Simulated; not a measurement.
ZnS: field-gradient calculation

ZnS (P3m1, 16 atoms in the cell), computed with DFT, PBE, plane waves, PAW, no spin polarisation.

The structure derives from a Materials Project entry. Figures and captions count atoms from 1; the log counts them from 0 in places.

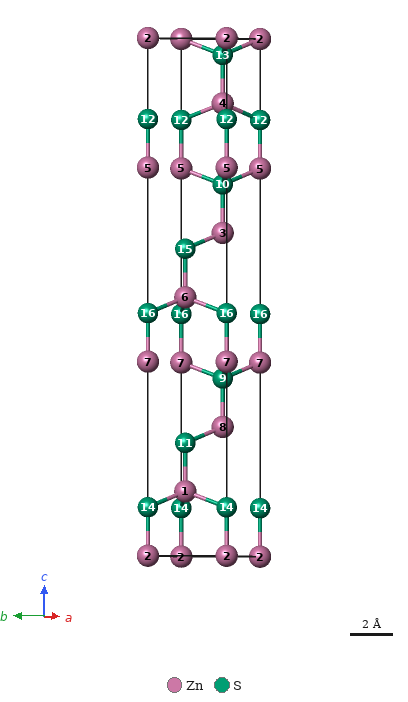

*The structure as given in the input (ball-and-stick view of the cell of the calculation, seen at an oblique angle; atoms are numbered from 1 in the order of the input).*

**Input file**
```yaml
crystal:
  lattice:
    - [3.8050880673, 0.0, 0.0]
    - [-1.9025440336, 3.2953029299, 0.0]
    - [0.0, 0.0, 24.9159345]
  atoms:
    - { symbol: Zn, position: [0.3333333333, 0.6666666667, 0.12511841] }
    - { symbol: Zn, position: [0.0, 0.0, 0.00015897] }
    - { symbol: Zn, position: [0.6666666667, 0.3333333333, 0.62504747] }
    - { symbol: Zn, position: [0.6666666667, 0.3333333333, 0.8751387] }
    - { symbol: Zn, position: [0.0, 0.0, 0.75002227] }
    - { symbol: Zn, position: [0.3333333333, 0.6666666667, 0.50007816] }
    - { symbol: Zn, position: [0.0, 0.0, 0.37508794] }
    - { symbol: Zn, position: [0.6666666667, 0.3333333333, 0.25012849] }
    - { symbol: S, position: [0.6666666667, 0.3333333333, 0.34372199] }
    - { symbol: S, position: [0.6666666667, 0.3333333333, 0.71858116] }
    - { symbol: S, position: [0.3333333333, 0.6666666667, 0.21873405] }
    - { symbol: S, position: [0.0, 0.0, 0.84367239] }
    - { symbol: S, position: [0.6666666667, 0.3333333333, 0.96881275] }
    - { symbol: S, position: [0.0, 0.0, 0.09372606] }
    - { symbol: S, position: [0.3333333333, 0.6666666667, 0.59368598] }
    - { symbol: S, position: [0.0, 0.0, 0.46868621] }
kpoints:
  mp_grid: { grid: [8, 8, 2] }
scf:
  occupations: { method: fermi_dirac, width: 0.02 }
  n_extra_bands: 8
hamiltonian:
  xc: pbe
  pseudopotentials: { kind: paw }
output:
  forces: true
  stress: true
  populations: true
  efg:
    quadrupole_moments_barn: { Zn: 0.122, S: -0.0694 }
    contact_densities: true
basis:
  ecutwfc: "250 eV"
```

Command:
```bash
dft run input.yaml --threads 1 --pin off --max-ram 2560MiB --backend cpu --events-out ev --progress --plain --runs-dir out
```

**Output**
```
Warning: basis.ecutwfc = 250 eV is below the records' recommended 420 eV, and the density's cutoff is lower with it unless basis.ecutrho_ratio is high enough to keep the records' density cutoff: compare with a run at a higher cutoff
scf.n_extra_bands = 8 over 72 filled bands (N_el = 144.0): the run solves 80 bands
Engine: dft, aarch64-unknown-linux-gnu
Pseudopotentials: kind: paw
Pseudopotential: Zn, paw, valence charge 12, recommended cutoff 420 eV (normal), Zn.paw
Pseudopotential: S, paw, valence charge 6, recommended cutoff 420 eV (normal), S.paw
Functional definition: PBE
  parameter kappa = 0.804
  parameter beta = 0.06672455060314922
  exchange = pbe_x(kappa = kappa, mu = beta*pi^2/3)
  correlation = pbe_c(beta = beta)
Crystal: 16 atoms, lattice volume = 312.419 Å³
Basis set: ecut = 250 eV, 2765 PW (Γ), exchange–correlation on 40×40×270 points (8 copies of the dense FFT grid, shifted against one another)
Bands: 80, of which v1, the nominal top of the filled ones, is band 72 counted from 1 (71 counted from 0)
Symmetry: 6 space group operations
Space group: P3m1 (ITA 156), of the structure as read, at distance tolerance 6.8e-5 Å
k-points: 20 of 128 (time reversal used)
Non-local potential: Zn, projectors of the file, l = 0: 2, l = 1: 2, l = 2: 3, l = 3: 1
Non-local potential: S, projectors of the file, l = 0: 2, l = 1: 2, l = 2: 2
PAW form: soft (Blöchl's): semilocal exchange-correlation on the pseudo side does not see the compensation charge
PAW one-centre angular grid: Zn, 590 points (default); XC on 64 Gauss nodes
PAW one-centre angular grid: S, 110 points (default); XC on 64 Gauss nodes
Initial density: superposition of atomic densities (neutral atoms: chi_scale 0, normalization atom), corrected by the library's trained network
Initial wavefunctions: pseudopotential atomic-orbital guess
Functional: x = pbe(κ = 0.804, μ = 0.2195149727645171), c = pbe(β = 0.06672455060314922)
SCF iter   1: F=—  HF=-33773.523655 eV  |F-HF|=—  |Δ(HF+E_count)|=         —  Δρ=1.37e-2  dr2=2.51e-1  ethr=1.77e-3  ⟨swp⟩=7.2  Hψ=6375  notcnv=0  defer=2
preconditioner: auto → Resta (q_TF=auto, 2.398 Å⁻¹)  ε∞=7.5  [insulator: Δε(μ)=2.126 eV  Ē_g=9.891 eV  σ=0.020 eV  W_gap=1.00  n_scr=84 (ndim 8)  ℏωp=25.2 eV  f_vac=0.038  D(μ)=0.00/eV (n_scr^D=0)  ε∞_Penn≈7.5]
SCF iter   2: F=—  HF=-33772.422572 eV  |F-HF|=—  |Δ(HF+E_count)|=    1.10e0  Δρ=1.81e-2  dr2=6.06e-1  ethr=1.74e-4  ⟨swp⟩=2.7  Hψ=3495  notcnv=0  defer=63
SCF iter   3: F=—  HF=-33772.406450 eV  |F-HF|=—  |Δ(HF+E_count)|=   1.61e-2  Δρ=7.59e-3  dr2=1.21e-1  ethr=1.74e-4  ⟨swp⟩=2.0  Hψ=2989  notcnv=0  defer=64
SCF iter   4: F=—  HF=-33772.358403 eV  |F-HF|=—  |Δ(HF+E_count)|=   4.80e-2  Δρ=9.42e-4  dr2=1.00e-3  ethr=8.39e-5  ⟨swp⟩=2.9  Hψ=2964  notcnv=0  defer=64
SCF iter   5: F=—  HF=-33772.359579 eV  |F-HF|=—  |Δ(HF+E_count)|=   1.18e-3  Δρ=1.70e-4  dr2=1.07e-4  ethr=6.95e-7  ⟨swp⟩=2.0  Hψ=2516  notcnv=0  defer=64
SCF iter   6: F=—  HF=-33772.359590 eV  |F-HF|=—  |Δ(HF+E_count)|=   1.10e-5  Δρ=8.69e-5  dr2=2.21e-5  ethr=7.45e-8  ⟨swp⟩=2.0  Hψ=2948  notcnv=0  defer=64
SCF iter   7: F=—  HF=-33772.359501 eV  |F-HF|=—  |Δ(HF+E_count)|=   8.97e-5  Δρ=4.45e-5  dr2=5.73e-6  ethr=1.54e-8  ⟨swp⟩=2.0  Hψ=2862  notcnv=0  defer=64
SCF iter   8: F=—  HF=-33772.359505 eV  |F-HF|=—  |Δ(HF+E_count)|=   4.19e-6  Δρ=8.35e-6  dr2=2.52e-7  ethr=3.98e-9  ⟨swp⟩=2.0  Hψ=2899  notcnv=0  defer=64
SCF iter   9: F=-33772.359505 eV  HF=-33772.359505 eV  |F-HF|=1.50e-8  |Δ(HF+E_count)|=   5.58e-7  Δρ=2.75e-6  dr2=1.79e-8  ethr=6.94e-11  ⟨swp⟩=9.2  Hψ=7354  notcnv=0
SCF 1 converged in 9 iterations: F = -33772.359505 eV  dr2 = 1.79e-8
  greatest PAW one-centre occupation: 0.983 electrons in one spin orbital (limit 2), on the Zn atom at site 3 (counted from 0), in its partial waves of l = 2
```

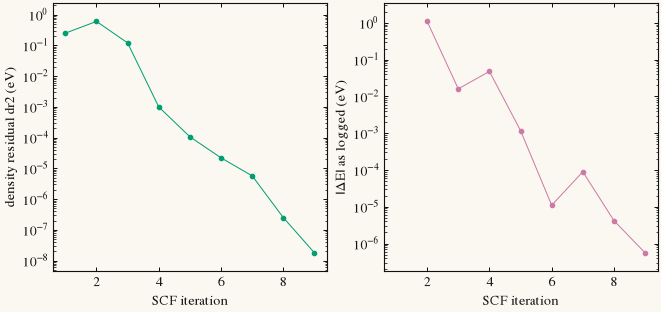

*Convergence of the self-consistent field: density residual dr2 and size of the energy change against the SCF iteration.*

The residual comes down, with one marked jump up, by a factor of about 2.5, at step 2.

```
SCF converged after 9 iterations
Free energy (F): -33772.359505 eV
Harris-Foulkes:  -33772.359505 eV  (|F-HF|=1.50e-8)
Internal energy: -33772.359505 eV  (E = F + TS)
E sigma→0 (E₀):  -33772.359505 eV
Fermi energy:    6.987489 eV
--- Per-component energies (eV) ---
  E_band       = -7.214459
  E_kinetic    = 1918.081901
  E_local      = -16350.876221  (includes V_loc(G=0)·N_el)
  E_nonlocal   = 5262.939300
  E_hartree    = 6867.572538
  E_xc         = -1873.829405
  E_vxc        = -1114.697795  (∫ρ·V_xc dr)
  E_paw        = -19537.583765  (= ΣΔE_a)
  E_vpaw       = -3457.437313  (= ΣTr[D̂ρ^β])
  E_aug_tail   = -0.375349  (compensation charges beyond the density's cutoff)
  E_ewald      = -10058.288506
  E_smearing   = -0.000000  (= −TS)
  E_closure    = -0.000000  (closes the sum)
  Σ components = -33772.359505   (vs F -33772.359505, Δ=0.00e0)
--- Forces (eV/Å), atoms counted from 1 ---
  atom   1  Zn    -0.00000000     0.00000000    -0.00569530
  atom   2  Zn    -0.00000000     0.00000000    -0.00249285
  atom   3  Zn    -0.00000000     0.00000000    -0.01242782
  atom   4  Zn     0.00000000    -0.00000000    -0.00123255
  atom   5  Zn    -0.00000000     0.00000000    -0.00735270
  atom   6  Zn    -0.00000000     0.00000000    -0.00598256
  atom   7  Zn    -0.00000000     0.00000000    -0.00559579
  atom   8  Zn    -0.00000000     0.00000000    -0.00874052
  atom   9  S      0.00000000    -0.00000000     0.00572887
  atom  10  S      0.00000000    -0.00000000    -0.00042665
  atom  11  S      0.00000000    -0.00000000     0.00505415
  atom  12  S     -0.00000000     0.00000000     0.00702000
  atom  13  S      0.00000000    -0.00000000     0.01034007
  atom  14  S      0.00000000     0.00000000     0.01158322
  atom  15  S      0.00000000    -0.00000000     0.00159565
  atom  16  S      0.00000000    -0.00000000     0.00861673
  max |Σ_I F_I| component: 8.06e-6 eV/Å
--- Stress (GPa, compression-positive) ---
        3.346240      -0.000000       0.000000
       -0.000000       3.346240      -0.000000
        0.000000      -0.000000       3.222161
  P = ⅓ Tr σ = 3.3049 GPa (33.049 kbar)
--- PAW observables at the nuclei: V_zz in 10²¹ V/m², potentials from the cell's mean, atoms counted from 1 ---
  atom   1  Zn V_zz =    +0.076525   η = 0.0000   by run symmetry: allowed   C_q = +0.2257 MHz
            electrostatic potential = -3938.035755 V   contact ρ = 166604.693968 e/Å³
  atom   2  Zn V_zz =    +0.074858   η = 0.0000   by run symmetry: allowed   C_q = +0.2208 MHz
            electrostatic potential = -3938.049648 V   contact ρ = 166604.552337 e/Å³
  atom   3  Zn V_zz =    +0.027119   η = 0.0000   by run symmetry: allowed   C_q = +0.0800 MHz
            electrostatic potential = -3938.026840 V   contact ρ = 166604.698057 e/Å³
  atom   4  Zn V_zz =    -0.018756   η = 0.0000   by run symmetry: allowed   C_q = -0.0553 MHz
            electrostatic potential = -3938.039968 V   contact ρ = 166604.451954 e/Å³
  atom   5  Zn V_zz =    -0.051083   η = 0.0000   by run symmetry: allowed   C_q = -0.1507 MHz
            electrostatic potential = -3938.023602 V   contact ρ = 166604.617085 e/Å³
  atom   6  Zn V_zz =    +0.071863   η = 0.0000   by run symmetry: allowed   C_q = +0.2120 MHz
            electrostatic potential = -3938.026070 V   contact ρ = 166604.695406 e/Å³
  atom   7  Zn V_zz =    +0.073684   η = 0.0000   by run symmetry: allowed   C_q = +0.2174 MHz
            electrostatic potential = -3938.025821 V   contact ρ = 166604.702817 e/Å³
  atom   8  Zn V_zz =    +0.066677   η = 0.0000   by run symmetry: allowed   C_q = +0.1967 MHz
            electrostatic potential = -3938.029611 V   contact ρ = 166604.700188 e/Å³
  atom   9  S  V_zz =    +0.049329   η = 0.0000   by run symmetry: allowed   C_q = -0.0828 MHz
            electrostatic potential = -1633.203010 V   contact ρ = 19764.899150 e/Å³
  atom  10  S  V_zz =    +0.038392   η = 0.0000   by run symmetry: allowed   C_q = -0.0644 MHz
            electrostatic potential = -1633.182698 V   contact ρ = 19764.873525 e/Å³
  atom  11  S  V_zz =    +0.082688   η = 0.0000   by run symmetry: allowed   C_q = -0.1388 MHz
            electrostatic potential = -1633.209208 V   contact ρ = 19764.902584 e/Å³
  atom  12  S  V_zz =    +0.205498   η = 0.0000   by run symmetry: allowed   C_q = -0.3448 MHz
            electrostatic potential = -1633.203278 V   contact ρ = 19764.860568 e/Å³
  atom  13  S  V_zz =    +0.254129   η = 0.0000   by run symmetry: allowed   C_q = -0.4264 MHz
            electrostatic potential = -1633.224572 V   contact ρ = 19764.881227 e/Å³
  atom  14  S  V_zz =    +0.102582   η = 0.0000   by run symmetry: allowed   C_q = -0.1721 MHz
            electrostatic potential = -1633.212172 V   contact ρ = 19764.895908 e/Å³
  atom  15  S  V_zz =    +0.055442   η = 0.0000   by run symmetry: allowed   C_q = -0.0930 MHz
            electrostatic potential = -1633.192909 V   contact ρ = 19764.898274 e/Å³
  atom  16  S  V_zz =    +0.054397   η = 0.0000   by run symmetry: allowed   C_q = -0.0913 MHz
            electrostatic potential = -1633.200482 V   contact ρ = 19764.901463 e/Å³
--- Band table (eV; the first three rows and the last of 20) ---
  k-point 0: bands = ["-7.2895", "-7.1739", "-7.1697", "-6.8679", "-6.8673", "-6.5255", "-6.5213", "-6.3651", "-1.1464", "-1.1344", "-1.1327", "-1.1327", "-1.1269", "-1.1208", "-1.1208", "-1.1129", "-1.1129", "-1.0910", "-1.0910", "-1.0868", "-1.0868", "-1.0552", "-1.0549", "-1.0549", "-1.0487", "-1.0466", "-1.0466", "-1.0269", "-1.0269", "-0.8231", "-0.8138", "-0.7328", "-0.7328", "-0.7264", "-0.7264", "-0.7159", "-0.7159", "-0.7143", "-0.7143", "-0.7087", "-0.7087", "-0.6946", "-0.6946", "-0.6876", "-0.6876", "-0.6846", "-0.6846", "-0.5195", "0.5430", "1.3636", "1.3653", "2.9298", "2.9321", "4.6825", "4.6984", "4.9721", "4.9721", "5.0810", "5.0810", "5.0879", "5.0879", "5.3717", "5.3717", "5.3730", "5.3730", "5.6938", "5.6938", "5.6972", "5.6972", "5.8102", "5.8443", "5.8443", "8.1107", "8.9206", "8.9728", "9.1667", "9.3235", "9.3616", "9.4688", "9.4822"]
  k-point 1: bands = ["-7.2643", "-7.2547", "-7.0383", "-7.0356", "-6.6884", "-6.6859", "-6.4108", "-6.4024", "-1.1415", "-1.1415", "-1.1395", "-1.1260", "-1.1232", "-1.1232", "-1.1085", "-1.1085", "-1.1048", "-1.1048", "-1.1001", "-1.0922", "-1.0774", "-1.0774", "-1.0710", "-1.0710", "-1.0480", "-1.0480", "-1.0344", "-1.0344", "-0.9400", "-0.9357", "-0.7393", "-0.7393", "-0.7369", "-0.7369", "-0.7300", "-0.7300", "-0.7156", "-0.7156", "-0.7005", "-0.7005", "-0.6988", "-0.6988", "-0.6893", "-0.6893", "-0.6782", "-0.6782", "-0.6248", "-0.6118", "0.7958", "0.7973", "2.1043", "2.1070", "3.8131", "3.8180", "4.9933", "4.9933", "5.0073", "5.0073", "5.2104", "5.2104", "5.2118", "5.2118", "5.4458", "5.4670", "5.5409", "5.5409", "5.5437", "5.5437", "5.7968", "5.7968", "5.8079", "5.8079", "8.3821", "8.4319", "9.1703", "9.2978", "9.3242", "9.3609", "9.4295", "9.4444"]
  k-point 2: bands = ["-7.1851", "-7.0750", "-7.0704", "-6.7831", "-6.7791", "-6.4569", "-6.4511", "-6.3069", "-1.1400", "-1.1288", "-1.1242", "-1.1167", "-1.1162", "-1.1078", "-1.1031", "-1.0951", "-1.0925", "-1.0895", "-1.0756", "-1.0700", "-1.0515", "-1.0503", "-1.0409", "-1.0400", "-1.0327", "-1.0260", "-1.0161", "-1.0131", "-0.9979", "-0.8276", "-0.8153", "-0.7565", "-0.7458", "-0.7457", "-0.7343", "-0.7261", "-0.7214", "-0.7150", "-0.7020", "-0.7001", "-0.6995", "-0.6945", "-0.6862", "-0.6819", "-0.6780", "-0.6708", "-0.6630", "-0.4757", "0.6867", "1.4508", "1.4525", "2.8773", "2.8989", "4.1827", "4.2456", "4.2760", "4.3767", "4.5218", "4.6082", "4.7556", "4.7672", "4.8997", "4.9485", "4.9959", "5.0059", "5.2632", "5.3305", "5.3713", "5.3770", "5.6651", "5.6725", "5.6803", "8.8960", "9.4272", "9.5657", "9.8491", "10.0124", "10.0633", "10.1111", "10.1311"]
  k-point 19: bands = ["-6.2113", "-6.2021", "-6.1698", "-6.1684", "-6.1171", "-6.1148", "-6.0842", "-6.0759", "-1.0527", "-1.0279", "-1.0222", "-1.0155", "-1.0095", "-1.0048", "-1.0039", "-0.9988", "-0.9834", "-0.9806", "-0.9703", "-0.9597", "-0.9488", "-0.9309", "-0.9154", "-0.8950", "-0.8232", "-0.8133", "-0.8027", "-0.7977", "-0.7804", "-0.7748", "-0.7694", "-0.7621", "-0.7449", "-0.7332", "-0.7243", "-0.7220", "-0.7201", "-0.7127", "-0.7074", "-0.6993", "-0.4665", "-0.4479", "-0.4389", "-0.4350", "-0.3955", "-0.3901", "-0.3614", "-0.3530", "0.9573", "1.0719", "1.1395", "1.1763", "1.2320", "1.2574", "1.3120", "1.4727", "2.4285", "2.7570", "2.8527", "2.8625", "2.9431", "2.9945", "3.3206", "3.5424", "3.6098", "3.8598", "3.9248", "3.9543", "4.2596", "4.3956", "4.4240", "4.4598", "10.1055", "10.3670", "10.6147", "10.6571", "10.7005", "10.8535", "11.1086", "11.3701"]
--- Löwdin populations: 16 sites ---
  site symbol       q [e]
     0     Zn     10.7194
     1     Zn     10.7173
     2     Zn     10.7191
     3     Zn     10.7167
     4     Zn     10.7186
     5     Zn     10.7195
     6     Zn     10.7194
     7     Zn     10.7195
     8      S      7.0919
     9      S      7.0936
    10      S      7.0920
    11      S      7.0960
    12      S      7.0934
    13      S      7.0913
    14      S      7.0918
    15      S      7.0920
  spilling = 0.010475 (of n_electrons = 144.000000)
```

**Results in brief**

| quantity | value |
| --- | --- |
| outcome | converged |
| space group (tolerance 0.01 Å) | P3m1 (156) |
| electrons treated | 144 |
| free energy | −33772.3595 eV |
| Fermi energy | 6.987 eV |
| gap on the k-point mesh | 2.27 eV |
| pressure | 3.30 GPa |
| field gradient V_zz (10²¹ V/m²) | Zn 0.0765, Zn 0.0749, Zn 0.0271, Zn −0.0188, Zn −0.0511, Zn 0.0719, Zn 0.0737, Zn 0.0667 (the first 8 of 16 sites) |
| largest force (length of the vector) | 0.012 eV/Å |
| hardware | 1 thread of an Arm (aarch64) CPU, shared host |
| wall time | 55 s |
| peak memory | 0.47 GiB |

**Remarks**

Settings chosen away from the usual ones: basis.ecutwfc = "250 eV", scf.n_extra_bands = 8. These settings are looser than, or depart from, a standard set-up, so the numbers are not reference values for this system. The program warns: the cutoff is below the recommended one.
